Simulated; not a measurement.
# Unstable phonons of As

As in the cubic space group Pm3̄m, with a = 2.689 Å. The plot shows phonons computed with PBEsol by linear response on a 4 × 4 × 4 mesh of wavevectors (a plane-wave cutoff of 420 eV and 16 × 16 × 16 k-points), at the computed lattice constants.

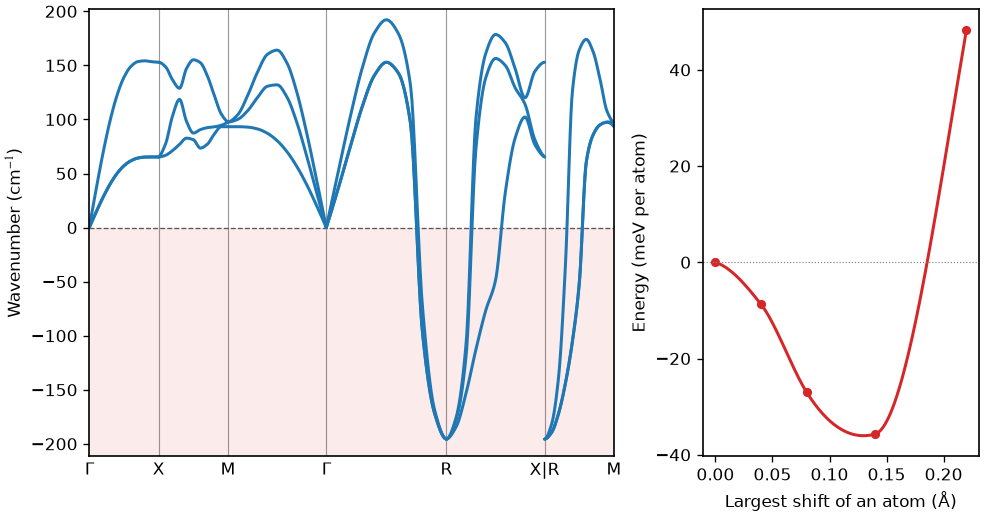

What lies below zero in the plot are imaginary frequencies. Three branches dip below zero; the softest mode has 196i cm⁻¹, at R. In the harmonic approximation the energy therefore falls when the atoms are displaced along that mode, so this structure of As isn't a minimum of the energy with PBEsol. The right-hand panel shows the energy as the atoms are moved along this pattern in the fixed cell: it falls to −35.7 meV per atom at a shift of about 0.14 Å and then rises again, one side of a double well. Interpolated over the whole Brillouin zone, roughly 6 % of the modes are imaginary. Vibrations at finite temperature, which this calculation leaves out, can still hold such a structure together.

This is not the usual form of As, which has the space group R3̄m.

Measured cost: 94 s on 4 threads of Arm Neoverse V1, shared host (DFPT phonons, PBEsol, As, 1 atom, k-mesh 16×16×16, cutoff 420 eV, q-mesh 4×4×4).
